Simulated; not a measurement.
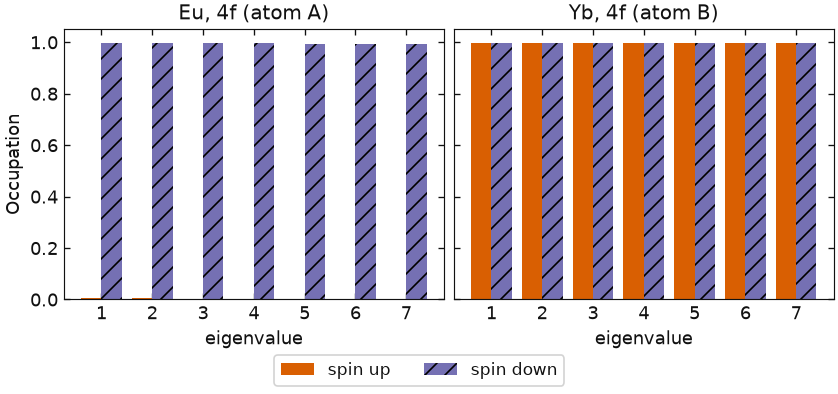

Eigenvalues of the local occupation matrix of the f shell, one panel for each unlike atom (Löwdin-orthogonalised atomic projectors).

Structure: SrCa₂YbEu₂Pb₂Se₄S₄ (alloy), 16 atoms in the cell.

DFT PBE+U, scalar-relativistic, plane waves, PAW, Ueff = 5 eV on Eu f; Ueff = 6 eV on Yb f, spin-polarised, 3×3×4 k mesh, 420 eV cutoff, Gaussian smearing of 0.05 eV.

Q: How many states of the shell are filled, counting eigenvalues over 0.6?

A: Counting eigenvalues over 0.6 as filled, Eu (atom A) has 7 filled f states (f⁷), 0 up and 7 down; the eigenvalues sum to 7.0; Yb (atom B) has 14 filled f states (f¹⁴), 7 up and 7 down; the eigenvalues sum to 14.0.

The run may have settled in a state above the lowest, so this need not be the ground state. Spin-orbit coupling is left out, which matters for Pb and others. Open shells can settle in several states, and this one need not be the lowest.

Cost: the PBE+U cell relaxation behind this (16 atoms in its input) needed 2.1 min on 8 threads of AMD EPYC 9R45 (Zen 5), with a peak memory of 4 GiB. The host was shared, so the time is rough. The program was a development build.
